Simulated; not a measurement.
**CdS: single-point calculation**

The run: single-point calculation of CdS (P6₃mc, 8 atoms in the cell). Method and program: DFT, PBE, plane waves, PAW, no spin polarisation.

The structure derives from a Materials Project entry.

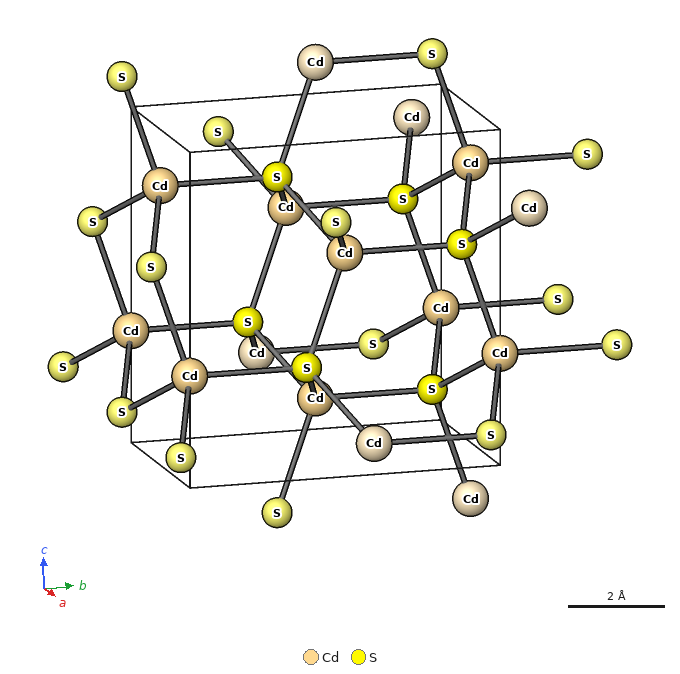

Fig. 1: The structure as given in the input (ball-and-stick view of the cell of the calculation, seen slightly off an axis; neighbours outside the cell are drawn fainter). Near neighbours in the crystal (not all of them lie inside the picture): Cd has 4 S at 2.57 Å; S has 4 Cd at 2.57 Å.

**Input file**
```yaml
crystal:
  lattice:
    - [2.0985409586, 3.6347795621, 0.0]
    - [0.0, 0.0, 6.8281189165]
    - [6.2956228758, -3.6347795621, 0.0]
  atoms:
    - { symbol: Cd, position: [0.5, 0.4991917253, 0.1666666667] }
    - { symbol: Cd, position: [1.0, 0.4991917253, 0.6666666667] }
    - { symbol: Cd, position: [0.5, 0.9991917253, 0.8333333333] }
    - { symbol: Cd, position: [0.0, 0.9991917253, 0.3333333333] }
    - { symbol: S, position: [0.5, 0.8758082747, 0.1666666667] }
    - { symbol: S, position: [1.0, 0.8758082747, 0.6666666667] }
    - { symbol: S, position: [0.5, 0.3758082747, 0.8333333333] }
    - { symbol: S, position: [0.0, 0.3758082747, 0.3333333333] }
basis:
  ecutwfc: 420
kpoints:
  mp_grid: { grid: [8, 6, 6] }
hamiltonian:
  xc: pbe
scf:
  occupations: { method: gaussian, width: 0.1 }
  initial_density: { chi_scale: 0.0 }
output:
  forces: true
  eigenvalues: true
  stress: true
```

Run as:
```bash
dft run input.yaml --threads 1 --pin off --max-ram 2560MiB --backend cpu --events-out ev --progress --plain --runs-dir out
```

**Log**
```
Engine: dft, aarch64-unknown-linux-gnu
Pseudopotentials: kind: paw
Pseudopotential: Cd, paw, valence charge 20, recommended cutoff 420 eV (normal), Cd.paw
Pseudopotential: S, paw, valence charge 6, recommended cutoff 420 eV (normal), S.paw
Functional definition: PBE
  parameter kappa = 0.804
  parameter beta = 0.06672455060314922
  exchange = pbe_x(kappa = kappa, mu = beta*pi^2/3)
  correlation = pbe_c(beta = beta)
Crystal: 8 atoms, lattice volume = 208.332 Å³
Basis set: ecut = 420 eV, 4021 PW (Γ), exchange–correlation on 60×96×100 points (8 copies of the dense FFT grid, shifted against one another)
Bands: 63, of which v1, the nominal top of the filled ones, is band 52 counted from 1 (51 counted from 0)
Symmetry: 8 space group operations
Space group: P63mc (ITA 186), of the structure as read, at distance tolerance 5.9e-5 Å
k-points: 80 of 288 (time reversal used)
Non-local potential: Cd, projectors of the file, l = 0: 3, l = 1: 2, l = 2: 2, l = 3: 1
Non-local potential: S, projectors of the file, l = 0: 2, l = 1: 2, l = 2: 2
PAW form: soft (Blöchl's): semilocal exchange-correlation on the pseudo side does not see the compensation charge
PAW one-centre angular grid: Cd, 590 points (default); XC on 64 Gauss nodes
PAW one-centre angular grid: S, 110 points (default); XC on 64 Gauss nodes
Initial density: superposition of atomic densities (chi_scale 0, normalization cell)
Initial wavefunctions: pseudopotential atomic-orbital guess
Functional: x = pbe(κ = 0.804, μ = 0.2195149727645171), c = pbe(β = 0.06672455060314922)
SCF iter   1: F=—  HF=-36633.541823 eV  |F-HF|=—  |Δ(HF+E_count)|=         —  Δρ=4.06e-2  dr2=7.09e0  ethr=3.10e-3  ⟨swp⟩=6.8  Hψ=18393  notcnv=0  defer=14
preconditioner: auto → Resta (q_TF=auto, 2.430 Å⁻¹)  ε∞=5.0  [insulator: Δε(μ)=1.738 eV  Ē_g=10.903 eV  σ=0.100 eV  W_gap=1.00  n_scr=46 (ndim 8)  ℏωp=21.8 eV  f_vac=0.085  D(μ)=0.00/eV (n_scr^D=0)  ε∞_Penn≈5.0]
SCF iter   2: F=—  HF=-36631.583396 eV  |F-HF|=—  |Δ(HF+E_count)|=    1.96e0  Δρ=1.85e-2  dr2=1.12e0  ethr=3.10e-3  ⟨swp⟩=2.8  Hψ=7506  notcnv=0  defer=462
SCF iter   3: F=—  HF=-36631.308774 eV  |F-HF|=—  |Δ(HF+E_count)|=   2.75e-1  Δρ=6.01e-3  dr2=6.67e-2  ethr=1.07e-3  ⟨swp⟩=2.0  Hψ=6743  notcnv=0  defer=288
automatic band count: iteration 3 solves 60 bands in place of 63: the levels show a gap, and the empty bands left out lie too high to hold charge; the band table lists the bands solved (type scf.n_extra_bands for more)
SCF iter   4: F=—  HF=-36631.321320 eV  |F-HF|=—  |Δ(HF+E_count)|=   1.25e-2  Δρ=1.72e-3  dr2=5.60e-3  ethr=6.41e-5  ⟨swp⟩=2.1  Hψ=6432  notcnv=0  defer=288
SCF iter   5: F=—  HF=-36631.323614 eV  |F-HF|=—  |Δ(HF+E_count)|=   2.29e-3  Δρ=4.55e-4  dr2=5.61e-4  ethr=5.38e-6  ⟨swp⟩=3.2  Hψ=10570  notcnv=0  defer=288
SCF iter   6: F=—  HF=-36631.324782 eV  |F-HF|=—  |Δ(HF+E_count)|=   1.17e-3  Δρ=1.10e-4  dr2=4.22e-5  ethr=5.40e-7  ⟨swp⟩=2.0  Hψ=7404  notcnv=0  defer=288
SCF iter   7: F=—  HF=-36631.325038 eV  |F-HF|=—  |Δ(HF+E_count)|=   2.57e-4  Δρ=2.27e-5  dr2=1.29e-6  ethr=4.06e-8  ⟨swp⟩=2.0  Hψ=7637  notcnv=0  defer=288
SCF iter   8: F=-36631.325043 eV  HF=-36631.325043 eV  |F-HF|=1.62e-7  |Δ(HF+E_count)|=   4.66e-6  Δρ=4.72e-6  dr2=7.51e-8  ethr=9.62e-11  ⟨swp⟩=11.3  Hψ=21428  notcnv=0
SCF 1 converged in 8 iterations: F = -36631.325043 eV  dr2 = 7.51e-8
  greatest PAW one-centre occupation: 1.000 electrons in one spin orbital (limit 2), on the Cd atom at site 3 (counted from 0), in its partial waves of l = 0
SCF converged after 8 iterations
Free energy (F): -36631.325043 eV
Harris-Foulkes:  -36631.325043 eV  (|F-HF|=1.62e-7)
Internal energy: -36631.325043 eV  (E = F + TS)
E sigma→0 (E₀):  -36631.325043 eV
Fermi energy:    6.800566 eV
--- Per-component energies (eV) ---
  E_band       = -2083.354615
  E_kinetic    = 2443.416890
  E_local      = -16356.119622  (includes V_loc(G=0)·N_el)
  E_nonlocal   = 248.881755
  E_hartree    = 7498.275643
  E_xc         = -1093.583473
  E_vxc        = -1233.713432  (∫ρ·V_xc dr)
  E_paw        = -18735.727350  (= ΣΔE_a)
  E_vpaw       = -2182.368561  (= ΣTr[D̂ρ^β])
  E_aug_tail   = 0.000061  (compensation charges beyond the density's cutoff)
  E_ewald      = -10636.468946
  E_smearing   = -0.000000  (= −TS)
  E_closure    = -0.000000  (closes the sum)
  Σ components = -36631.325043   (vs F -36631.325043, Δ=0.00e0)
--- Forces (eV/Å), atoms counted from 1 ---
  atom   1  Cd    -0.00001950     0.00001126    -0.00071790
  atom   2  Cd    -0.00001950     0.00001126    -0.00071790
  atom   3  Cd     0.00001950    -0.00001126    -0.00071790
  atom   4  Cd     0.00001950    -0.00001126    -0.00071790
  atom   5  S     -0.00001249     0.00000721     0.00070773
  atom   6  S     -0.00001249     0.00000721     0.00070773
  atom   7  S      0.00001249    -0.00000721     0.00070773
  atom   8  S      0.00001249    -0.00000721     0.00070773
  max |Σ_I F_I| component: 4.07e-5 eV/Å
--- Stress (GPa, compression-positive) ---
       -0.016275       0.000618       0.000000
        0.000618      -0.015562       0.000000
        0.000000       0.000000      -0.000204
  P = ⅓ Tr σ = -0.0107 GPa (-0.107 kbar)
--- Band table (eV; the first three rows and the last of 80) ---
  k-point 0: bands = ["-94.9700", "-94.9700", "-94.9700", "-94.9700", "-56.0422", "-56.0421", "-56.0420", "-56.0419", "-56.0418", "-56.0418", "-56.0418", "-56.0418", "-56.0417", "-56.0417", "-56.0416", "-56.0415", "-5.8417", "-5.4613", "-5.4524", "-5.3392", "-1.2997", "-1.2942", "-1.2942", "-1.2197", "-1.2197", "-1.2087", "-1.1940", "-1.0322", "-1.0256", "-1.0159", "-0.9623", "-0.9294", "-0.9294", "-0.8674", "-0.8497", "-0.8497", "-0.8169", "-0.5800", "-0.5415", "-0.4500", "2.1481", "2.3423", "2.9035", "3.7985", "4.5205", "5.0605", "5.5485", "5.5486", "5.5488", "6.2035", "6.2413", "6.2414", "7.3535", "8.9758", "9.8578", "10.1192", "11.3628", "12.4797", "12.7094", "12.7094"]
  k-point 1: bands = ["-94.9700", "-94.9700", "-94.9700", "-94.9700", "-56.0422", "-56.0421", "-56.0420", "-56.0419", "-56.0419", "-56.0418", "-56.0418", "-56.0418", "-56.0418", "-56.0417", "-56.0416", "-56.0415", "-5.8191", "-5.4932", "-5.4422", "-5.3404", "-1.2939", "-1.2849", "-1.2751", "-1.2119", "-1.2093", "-1.2070", "-1.1975", "-1.0524", "-1.0438", "-1.0012", "-0.9628", "-0.9341", "-0.9296", "-0.8768", "-0.8592", "-0.8478", "-0.8200", "-0.7133", "-0.5262", "-0.3922", "2.1929", "2.4099", "3.0759", "3.7466", "4.5811", "5.1999", "5.2674", "5.4669", "5.5942", "5.7936", "6.1587", "6.1955", "7.7911", "9.2517", "9.7940", "10.1485", "11.4366", "12.4137", "12.4553", "12.8132"]
  k-point 2: bands = ["-94.9700", "-94.9700", "-94.9700", "-94.9700", "-56.0421", "-56.0420", "-56.0420", "-56.0419", "-56.0419", "-56.0419", "-56.0418", "-56.0418", "-56.0418", "-56.0418", "-56.0416", "-56.0415", "-5.7559", "-5.5707", "-5.4154", "-5.3535", "-1.2718", "-1.2609", "-1.2244", "-1.2234", "-1.2097", "-1.1762", "-1.1720", "-1.0957", "-1.0769", "-1.0100", "-0.9692", "-0.9468", "-0.9276", "-0.8980", "-0.8801", "-0.8679", "-0.8427", "-0.8275", "-0.4863", "-0.3882", "2.3159", "2.5242", "3.4571", "3.8549", "4.6361", "4.7507", "5.0735", "5.2573", "5.4942", "5.7193", "6.0202", "6.0678", "8.4819", "9.5599", "9.8083", "10.2159", "11.5915", "12.0056", "12.3820", "13.0170"]
  k-point 79: bands = ["-94.9700", "-94.9700", "-94.9700", "-94.9700", "-56.0422", "-56.0422", "-56.0422", "-56.0422", "-56.0419", "-56.0419", "-56.0419", "-56.0419", "-56.0417", "-56.0417", "-56.0417", "-56.0417", "-5.3914", "-5.3914", "-5.3914", "-5.3914", "-1.1785", "-1.1785", "-1.1785", "-1.1785", "-1.1090", "-1.1090", "-1.1090", "-1.1090", "-0.9501", "-0.9501", "-0.9501", "-0.9501", "-0.8513", "-0.8513", "-0.8513", "-0.8513", "-0.5296", "-0.5296", "-0.5296", "-0.5296", "2.3391", "2.3391", "2.3391", "2.3391", "5.0065", "5.0065", "5.0065", "5.0065", "5.0180", "5.0180", "5.0180", "5.0180", "9.6975", "9.6975", "9.6975", "9.6976", "11.5886", "11.5886", "11.5886", "11.5886"]
```

**Key numbers**

- outcome: converged
- space group (tolerance 0.01 Å): P6₃mc (186)
- electrons treated: 104
- free energy: −36631.3250 eV
- Fermi energy: 6.801 eV
- gap on the k-point mesh: 1.11 eV
- pressure: −0.01 GPa
- largest force (length of the vector): 0.001 eV/Å
- hardware: 1 thread of Arm Neoverse V2, 128 GiB of memory available, shared host
- wall time: 76 s
- peak memory: 0.91 GiB

**Notes**

Settings chosen away from the usual ones: scf.initial_density.chi_scale set to 0.0.
